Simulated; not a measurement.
# RbBr3: single points about a listed cell

A set of self-consistent runs on RbBr3 under further strains and shifts, swapped elements, other functionals, to map its energy surface near the listed cell.

Computed with an electronic-structure code (DFT PBEsol, scalar-relativistic, plane waves, PAW, unless a step's input says otherwise).

### 1 Starting point

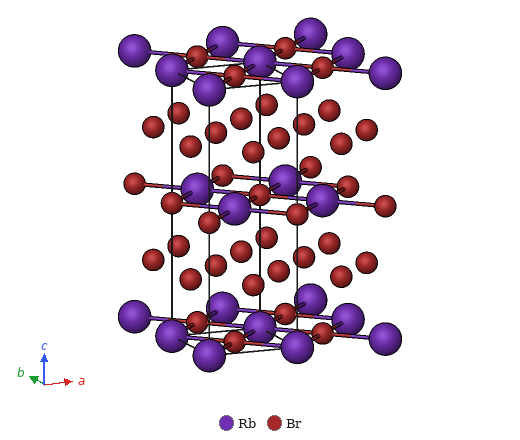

The starting structure, seen slightly off an axis (rubidium purple, bromine red). 2×2×1 cells are drawn. Atoms on the faces are drawn again on the opposite ones. The cell drawn here is the conventional one.

As a file:

```cif
data_structure
_symmetry_space_group_name_H-M 'P 1'
_symmetry_Int_Tables_number 1
_cell_length_a 7.1859
_cell_length_b 7.1859
_cell_length_c 7.1859
_cell_angle_alpha 143.362
_cell_angle_beta 143.362
_cell_angle_gamma 52.782
_cell_volume 131.34
loop_
_atom_site_label
_atom_site_type_symbol
_atom_site_fract_x
_atom_site_fract_y
_atom_site_fract_z
_atom_site_occupancy
Rb1 Rb 0.00000 0.00000 0.00000 1
Br1 Br 0.75000 0.25000 0.50000 1
Br2 Br 0.25000 0.75000 0.50000 1
Br3 Br 0.50000 0.50000 0.00000 1
```

The structure comes from the Materials Project (structure only).

### 2 A change within the space group

Against the listed cell: strain xx, yy, zz, yz, xz, xy = +1.3, +1.3, +4.3, +0.0, +0.0, +0.0 %.

Contents of input.yaml:

```yaml
crystal:
  lattice:
    - [-2.2889674132, 2.2889674132, 6.7167564338]
    - [2.2889674132, -2.2889674132, 6.7167564338]
    - [2.2889674132, 2.2889674132, -6.7167564338]
  atoms:
    - { symbol: Rb, position: [0.0, 0.0, 0.0] }
    - { symbol: Br, position: [0.75, 0.25, 0.5] }
    - { symbol: Br, position: [0.25, 0.75, 0.5] }
    - { symbol: Br, position: [0.5, 0.5, 0.0] }
basis:
  ecutwfc: 420
kpoints:
  mp_grid: { grid: [14, 14, 14] }
hamiltonian:
  xc: pbesol
scf:
  occupations: { method: gaussian, width: 0.1 }
output:
  forces: true
  stress: true
  eigenvalues: true
  populations: true
```

Run with:

```bash
$ dft run input.yaml --threads 1 --pin off --max-ram 1331MiB --backend cpu --events-out ev --progress --plain --runs-dir out
```

The program printed (excerpt; [...] marks lines left out):

```text
Warning: RAYON_NUM_THREADS=1 ignored (pool sized by the plan → 1); use --threads N
[...]
Pseudopotentials: kind: paw
Pseudopotential: Rb, paw, valence charge 9, recommended cutoff 420 eV (normal), Rb.paw
Pseudopotential: Br, paw, valence charge 7, recommended cutoff 420 eV (normal), Br.paw
Functional definition: PBEsol
[...]
Crystal: 4 atoms, lattice volume = 140.766 Å³
Basis set: ecut = 420 eV, 2759 PW (Γ), FFT grids on a1+a3, a2+a3, a3, exchange–correlation on 64×64×100 points (8 copies of the dense FFT grid, shifted against one another)
Bands: 19, of which v1, the nominal top of the filled ones, is band 15 counted from 1 (14 counted from 0)
Symmetry: 16 space group operations
Space group: I4/mmm (ITA 139), of the structure as read, at distance tolerance 5.2e-5 Å
k-points: 244 of 2744
[...]
SCF iter   1: F=—  HF=-11428.802854 eV  |F-HF|=—  |Δ(HF+E_count)|=         —  Δρ=4.54e-3  dr2=1.26e-1  ethr=1.77e-3  ⟨swp⟩=8.9  Hψ=27016  notcnv=0
[...]
SCF iter   8: F=-11428.788763 eV  HF=-11428.788763 eV  |F-HF|=1.73e-8  |Δ(HF+E_count)|=   2.78e-7  Δρ=2.86e-6  dr2=2.10e-8  ethr=3.33e-10  ⟨swp⟩=7.7  Hψ=25378  notcnv=0
[...]
SCF converged after 8 iterations
Free energy (F): -11428.788763 eV
[...]
E sigma→0 (E₀):  -11428.774671 eV
Entropy (-TS):   -0.028184 eV (-7.046 meV/atom)
Fermi energy:    1.675042 eV
[...]
--- Forces (eV/Å), atoms counted from 1 ---
  atom   1  Rb     0.00000000    -0.00000000     0.00000000
  atom   2  Br    -0.00000000     0.00000000    -0.00000000
  atom   3  Br     0.00000000     0.00000000     0.00000000
  atom   4  Br     0.00000000     0.00000000    -0.00000000
[...]
--- Stress (GPa, compression-positive) ---
       -2.388965      -0.000000      -0.000000
       -0.000000      -2.388965       0.000000
       -0.000000       0.000000      -0.727093
  P = ⅓ Tr σ = -1.8350 GPa (-18.350 kbar)
--- Band table (eV; the first three rows and the last of 244) ---
  k-point 0: bands = ["-22.6955", "-12.6342", "-11.3617", "-10.7587", "-6.9031", "-6.8228", "-6.8228", "-1.0145", "-1.0145", "-0.6726", "1.0671", "1.4998", "1.4998", "1.7380", "2.0018", "2.0018", "6.6474", "7.9327", "8.4779"]
[...]
--- Löwdin populations: 4 sites ---
  site symbol       q [e]
     0     Rb      8.3085
     1     Br      7.0453
     2     Br      7.0453
     3     Br      7.5164
  spilling = 0.002817 (of n_electrons = 30.000000)
```

Run time: 37 s. Hardware: 1 thread of an Arm CPU, shared host; peak memory 0.76 GiB.

By site:

| atom | Löwdin electrons |
| --- | --- |
| Rb1 | 8.31 |
| Br2 | 7.05 |
| Br3 | 7.05 |
| Br4 | 7.52 |

### 3 One element swapped, cell strained: Rb → Cs, first probe

What differs from the listed cell: Cs takes all sites of Rb, and lengths are scaled by 1.025 as a first guess of the size; strain xx, yy, zz, yz, xz, xy = -0.5, -0.5, -0.5, +0.0, +0.0, +0.0 %.

Contents of input.yaml:

```yaml
crystal:
  lattice:
    - [-2.3026288781, 2.3026288781, 6.5625820142]
    - [2.3026288781, -2.3026288781, 6.5625820142]
    - [2.3026288781, 2.3026288781, -6.5625820142]
  atoms:
    - { symbol: Cs, position: [0.0, 0.0, 0.0] }
    - { symbol: Br, position: [0.75, 0.25, 0.5] }
    - { symbol: Br, position: [0.25, 0.75, 0.5] }
    - { symbol: Br, position: [0.5, 0.5, 0.0] }
basis:
  ecutwfc: 420
kpoints:
  mp_grid: { grid: [6, 6, 6] }
hamiltonian:
  xc: pbesol
scf:
  occupations: { method: gaussian, width: 0.1 }
output:
  forces: true
  stress: true
  eigenvalues: true
```

Run with:

```bash
$ dft run input.yaml --threads 1 --pin off --max-ram 1331MiB --backend cpu --events-out ev --progress --plain --runs-dir out
```

The program printed (excerpt; [...] marks lines left out):

```text
Warning: RAYON_NUM_THREADS=1 ignored (pool sized by the plan → 1); use --threads N
[...]
[... 1 set-up line as earlier in the session ...]
Pseudopotential: Cs, paw, valence charge 9, recommended cutoff 420 eV (normal), Cs.paw
[... 2 set-up lines as earlier in the session ...]
[...]
Crystal: 4 atoms, lattice volume = 139.182 Å³
Basis set: ecut = 420 eV, 2717 PW (Γ), FFT grids on a1+a3, a2+a3, a3, exchange–correlation on 64×64×100 points (8 copies of the dense FFT grid, shifted against one another)
Bands: 19, of which v1, the nominal top of the filled ones, is band 15 counted from 1 (14 counted from 0)
[... 2 set-up lines as earlier in the session ...]
k-points: 30 of 216
[...]
SCF converged after 8 iterations
Free energy (F): -13797.592449 eV
[...]
E sigma→0 (E₀):  -13797.578849 eV
Entropy (-TS):   -0.027200 eV (-6.800 meV/atom)
Fermi energy:    2.595149 eV
[...]
--- Forces (eV/Å), atoms counted from 1 ---
  atom   1  Cs     0.00000000    -0.00000000    -0.00000000
  atom   2  Br    -0.00000000     0.00000000     0.00000000
  atom   3  Br     0.00000000    -0.00000000    -0.00000000
  atom   4  Br     0.00000000    -0.00000000     0.00000000
[...]
--- Stress (GPa, compression-positive) ---
       -0.796401       0.000000      -0.000000
        0.000000      -0.796401       0.000000
       -0.000000       0.000000      -0.382278
  P = ⅓ Tr σ = -0.6584 GPa (-6.584 kbar)
--- Band table (eV; the first three rows and the last of 30) ---
  k-point 0: bands = ["-16.6246", "-11.6817", "-10.4622", "-10.0277", "-3.6501", "-3.5448", "-3.5448", "-0.0839", "-0.0839", "0.4495", "1.8878", "2.3681", "2.3681", "2.5963", "2.9011", "2.9011", "7.9794", "7.9803", "9.3871"]
[...]
```

Run time: 4.4 s. Hardware: 1 thread of an Arm CPU, shared host; peak memory 0.44 GiB.

### 4 Substitution of an element, cell strained: Rb → Cs

input.yaml, as its differences from that of step 3:

```diff
@@ -13,3 +13,3 @@
 kpoints:
-  mp_grid: { grid: [6, 6, 6] }
+  mp_grid: { grid: [14, 14, 14] }
 hamiltonian:
```

Run with:

```bash
$ dft run input.yaml --threads 1 --pin off --max-ram 1331MiB --backend cpu --events-out ev --progress --plain --runs-dir out
```

The program printed (excerpt; [...] marks lines left out):

```text
Warning: RAYON_NUM_THREADS=1 ignored (pool sized by the plan → 1); use --threads N
[...]
[... 4 set-up lines as earlier in the session ...]
[...]
Crystal: 4 atoms, lattice volume = 139.182 Å³
Basis set: ecut = 420 eV, 2717 PW (Γ), FFT grids on a1+a3, a2+a3, a3, exchange–correlation on 64×64×100 points (8 copies of the dense FFT grid, shifted against one another)
Bands: 19, of which v1, the nominal top of the filled ones, is band 15 counted from 1 (14 counted from 0)
[... 2 set-up lines as earlier in the session ...]
k-points: 244 of 2744
[...]
SCF converged after 7 iterations
Free energy (F): -13797.584331 eV
[...]
E sigma→0 (E₀):  -13797.570274 eV
Entropy (-TS):   -0.028113 eV (-7.028 meV/atom)
Fermi energy:    2.579887 eV
[...]
--- Forces (eV/Å), atoms counted from 1 ---
  atom   1  Cs     0.00000000     0.00000000     0.00000000
  atom   2  Br    -0.00000000    -0.00000000    -0.00000000
  atom   3  Br     0.00000000    -0.00000000     0.00000000
  atom   4  Br     0.00000000     0.00000000    -0.00000000
[...]
--- Stress (GPa, compression-positive) ---
       -0.742701      -0.000000       0.000000
       -0.000000      -0.742701       0.000000
        0.000000       0.000000      -0.397357
  P = ⅓ Tr σ = -0.6276 GPa (-6.276 kbar)
--- Band table (eV; the first three rows and the last of 244) ---
  k-point 0: bands = ["-16.6258", "-11.6738", "-10.4541", "-10.0385", "-3.6509", "-3.5469", "-3.5469", "-0.0756", "-0.0756", "0.4507", "1.8922", "2.3616", "2.3616", "2.5876", "2.9083", "2.9083", "7.9770", "7.9790", "9.3861"]
[...]
```

Wall time 32 s (1 thread of an Arm CPU, shared host); peak memory 0.79 GiB.

### 5 Another functional, on a distorted cell: PBE

Against the listed cell: strain xx, yy, zz, yz, xz, xy = +2.9, +2.9, +2.9, +0.0, +0.0, +0.0 %.

Contents of input.yaml:

```yaml
crystal:
  lattice:
    - [-2.3233202188, 2.3233202188, 6.6215531413]
    - [2.3233202188, -2.3233202188, 6.6215531413]
    - [2.3233202188, 2.3233202188, -6.6215531413]
  atoms:
    - { symbol: Rb, position: [0.0, 0.0, 0.0] }
    - { symbol: Br, position: [0.75, 0.25, 0.5] }
    - { symbol: Br, position: [0.25, 0.75, 0.5] }
    - { symbol: Br, position: [0.5, 0.5, 0.0] }
basis:
  ecutwfc: 420
kpoints:
  mp_grid: { grid: [14, 14, 14] }
hamiltonian:
  xc: pbe
scf:
  occupations: { method: gaussian, width: 0.1 }
output:
  forces: true
  stress: true
  eigenvalues: true
  populations: true
```

Run with:

```bash
$ dft run input.yaml --threads 1 --pin off --max-ram 1331MiB --backend cpu --events-out ev --progress --plain --runs-dir out
```

The program printed (excerpt; [...] marks lines left out):

```text
Warning: RAYON_NUM_THREADS=1 ignored (pool sized by the plan → 1); use --threads N
[...]
[... 3 set-up lines as earlier in the session ...]
Functional definition: PBE
[...]
Crystal: 4 atoms, lattice volume = 142.968 Å³
Basis set: ecut = 420 eV, 2823 PW (Γ), FFT grids on a1+a3, a2+a3, a3, exchange–correlation on 64×64×100 points (8 copies of the dense FFT grid, shifted against one another)
Bands: 19, of which v1, the nominal top of the filled ones, is band 15 counted from 1 (14 counted from 0)
[... 2 set-up lines as earlier in the session ...]
k-points: 244 of 2744
[...]
Entropy (-TS):   -0.029916 eV (-7.479 meV/atom)
Fermi energy:    1.639036 eV
[...]
--- Forces (eV/Å), atoms counted from 1 ---
  atom   1  Rb    -0.00000000     0.00000000    -0.00000000
  atom   2  Br    -0.00000000    -0.00000000     0.00000000
  atom   3  Br     0.00000000    -0.00000000     0.00000000
  atom   4  Br    -0.00000000    -0.00000000     0.00000000
[...]
--- Stress (GPa, compression-positive) ---
       -1.123825      -0.000000      -0.000000
       -0.000000      -1.123825      -0.000000
        0.000000       0.000000       0.289485
  P = ⅓ Tr σ = -0.6527 GPa (-6.527 kbar)
--- Band table (eV; the first three rows and the last of 244) ---
  k-point 0: bands = ["-22.8658", "-12.5147", "-11.3799", "-10.8026", "-7.0543", "-6.9685", "-6.9685", "-0.8857", "-0.8857", "-0.6032", "1.0107", "1.3975", "1.3975", "1.7150", "1.9151", "1.9151", "6.7580", "8.0999", "8.7226"]
[...]
--- Löwdin populations: 4 sites ---
  site symbol       q [e]
     0     Rb      8.3029
     1     Br      7.0614
     2     Br      7.0614
     3     Br      7.5015
  spilling = 0.002428 (of n_electrons = 30.000000)
```

It took 39 s on 1 thread of an Arm CPU, shared host; peak memory 0.77 GiB.

Per atom:

| atom | Löwdin electrons |
| --- | --- |
| Rb1 | 8.30 |
| Br2 | 7.06 |
| Br3 | 7.06 |
| Br4 | 7.50 |

### 6 One element swapped, cell strained: Rb → Li, first probe

The change: Li takes all sites of Rb, and lengths are scaled by 0.905 as a first guess of the size; strain xx, yy, zz, yz, xz, xy = -0.8, -0.8, -0.8, +0.0, +0.0, +0.0 %.

Contents of input.yaml:

```yaml
crystal:
  lattice:
    - [-2.0265905143, 2.0265905143, 5.7758619228]
    - [2.0265905143, -2.0265905143, 5.7758619228]
    - [2.0265905143, 2.0265905143, -5.7758619228]
  atoms:
    - { symbol: Li, position: [0.0, 0.0, 0.0] }
    - { symbol: Br, position: [0.75, 0.25, 0.5] }
    - { symbol: Br, position: [0.25, 0.75, 0.5] }
    - { symbol: Br, position: [0.5, 0.5, 0.0] }
basis:
  ecutwfc: 420
kpoints:
  mp_grid: { grid: [6, 6, 6] }
hamiltonian:
  xc: pbesol
scf:
  occupations: { method: gaussian, width: 0.1 }
output:
  forces: true
  stress: true
  eigenvalues: true
```

Run with:

```bash
$ dft run input.yaml --threads 1 --pin off --max-ram 1331MiB --backend cpu --events-out ev --progress --plain --runs-dir out
```

The program printed (excerpt; [...] marks lines left out):

```text
Warning: RAYON_NUM_THREADS=1 ignored (pool sized by the plan → 1); use --threads N
[...]
[... 1 set-up line as earlier in the session ...]
Pseudopotential: Li, paw, valence charge 3, recommended cutoff 420 eV (normal), Li.paw
[... 2 set-up lines as earlier in the session ...]
[...]
Crystal: 4 atoms, lattice volume = 94.887 Å³
Basis set: ecut = 420 eV, 1871 PW (Γ), FFT grids on a1+a3, a2+a3, a3, exchange–correlation on 60×60×90 points (8 copies of the dense FFT grid, shifted against one another)
Bands: 16, of which v1, the nominal top of the filled ones, is band 12 counted from 1 (11 counted from 0)
[... 1 set-up line as earlier in the session ...]
Space group: I4/mmm (ITA 139), of the structure as read, at distance tolerance 4.6e-5 Å
k-points: 30 of 216
[...]
SCF iter   7: F=-8414.404120 eV  HF=-8414.404120 eV  |F-HF|=3.34e-8  |Δ(HF+E_count)|=   3.72e-7  Δρ=6.99e-6  dr2=9.55e-8  ethr=4.17e-10  ⟨swp⟩=4.9  Hψ=2410  notcnv=0
[...]
SCF converged after 7 iterations
Free energy (F): -8414.404120 eV
[...]
E sigma→0 (E₀):  -8414.397918 eV
Entropy (-TS):   -0.012402 eV (-3.101 meV/atom)
Fermi energy:    3.795202 eV
[...]
--- Forces (eV/Å), atoms counted from 1 ---
  atom   1  Li     0.00000000    -0.00000000    -0.00000000
  atom   2  Br    -0.00000000     0.00000000     0.00000000
  atom   3  Br     0.00000000     0.00000000    -0.00000000
  atom   4  Br    -0.00000000     0.00000000     0.00000000
[...]
--- Stress (GPa, compression-positive) ---
       -2.245851       0.000000      -0.000000
        0.000000      -2.245851       0.000000
       -0.000000       0.000000       5.399917
  P = ⅓ Tr σ = 0.3027 GPa (3.027 kbar)
--- Band table (eV; the first three rows and the last of 30) ---
  k-point 0: bands = ["-41.3819", "-12.4779", "-9.4747", "-9.4665", "-0.8139", "-0.6782", "-0.6782", "2.6464", "2.6464", "2.8058", "3.8357", "4.4657", "4.4657", "7.5927", "8.8253", "12.1178"]
[...]
```

Run time: 2.6 s. Hardware: 1 thread of an Arm CPU, shared host; peak memory 0.4 GiB.

### 7 One element swapped, cell strained: Rb → Li

input.yaml, as its differences from that of step 6:

```diff
@@ -13,3 +13,3 @@
 kpoints:
-  mp_grid: { grid: [6, 6, 6] }
+  mp_grid: { grid: [14, 14, 14] }
 hamiltonian:
```

Run with:

```bash
$ dft run input.yaml --threads 1 --pin off --max-ram 1331MiB --backend cpu --events-out ev --progress --plain --runs-dir out
```

The program printed (excerpt; [...] marks lines left out):

```text
Warning: RAYON_NUM_THREADS=1 ignored (pool sized by the plan → 1); use --threads N
[...]
[... 4 set-up lines as earlier in the session ...]
[...]
Crystal: 4 atoms, lattice volume = 94.887 Å³
Basis set: ecut = 420 eV, 1871 PW (Γ), FFT grids on a1+a3, a2+a3, a3, exchange–correlation on 60×60×90 points (8 copies of the dense FFT grid, shifted against one another)
Bands: 16, of which v1, the nominal top of the filled ones, is band 12 counted from 1 (11 counted from 0)
[... 2 set-up lines as earlier in the session ...]
k-points: 244 of 2744
[...]
SCF iter   7: F=-8414.399314 eV  HF=-8414.399314 eV  |F-HF|=2.66e-9  |Δ(HF+E_count)|=   3.29e-8  Δρ=2.77e-6  dr2=9.66e-9  ethr=4.17e-10  ⟨swp⟩=7.0  Hψ=20211  notcnv=0
[...]
SCF converged after 7 iterations
Free energy (F): -8414.399314 eV
[...]
E sigma→0 (E₀):  -8414.392847 eV
Entropy (-TS):   -0.012935 eV (-3.234 meV/atom)
Fermi energy:    3.784676 eV
[...]
--- Forces (eV/Å), atoms counted from 1 ---
  atom   1  Li     0.00000000    -0.00000000    -0.00000000
  atom   2  Br    -0.00000000     0.00000000    -0.00000000
  atom   3  Br     0.00000000     0.00000000     0.00000000
  atom   4  Br    -0.00000000    -0.00000000     0.00000000
[...]
--- Stress (GPa, compression-positive) ---
       -2.344285       0.000000       0.000000
        0.000000      -2.344285       0.000000
        0.000000       0.000000       5.407437
  P = ⅓ Tr σ = 0.2396 GPa (2.396 kbar)
--- Band table (eV; the first three rows and the last of 244) ---
  k-point 0: bands = ["-41.3837", "-12.4746", "-9.4751", "-9.4718", "-0.8150", "-0.6734", "-0.6734", "2.6394", "2.6394", "2.8062", "3.8291", "4.4700", "4.4700", "7.5900", "8.8287", "12.1136"]
[...]
```

Wall time 18 s (1 thread of an Arm CPU, shared host); peak memory 0.62 GiB.

### 8 All points side by side

| step | case | energy (meV/atom) | pressure (GPa) | largest force (eV/Å) | gap on the mesh (eV) |
| --- | --- | --- | --- | --- | --- |
| 2 | a change within the space group | +0.0 | -1.8 | 0.00 | 0.00 |
| 4 | substitution of an element, cell strained: Rb → Cs | n/a | -0.6 | 0.00 | 0.00 |
| 5 | another functional, on a distorted cell: PBE | n/a | -0.7 | 0.00 | 0.00 |
| 7 | one element swapped, cell strained: Rb → Li | n/a | 0.2 | 0.00 | 0.00 |

Energies are counted from step 2, with the smearing taken to zero. Other atoms or functionals have another zero of energy (n/a). A gap of 0.00 means none on the mesh at this level.

**Reading.** The final runs have no spin polarisation, so no magnetic state was tried and one may lie lower.
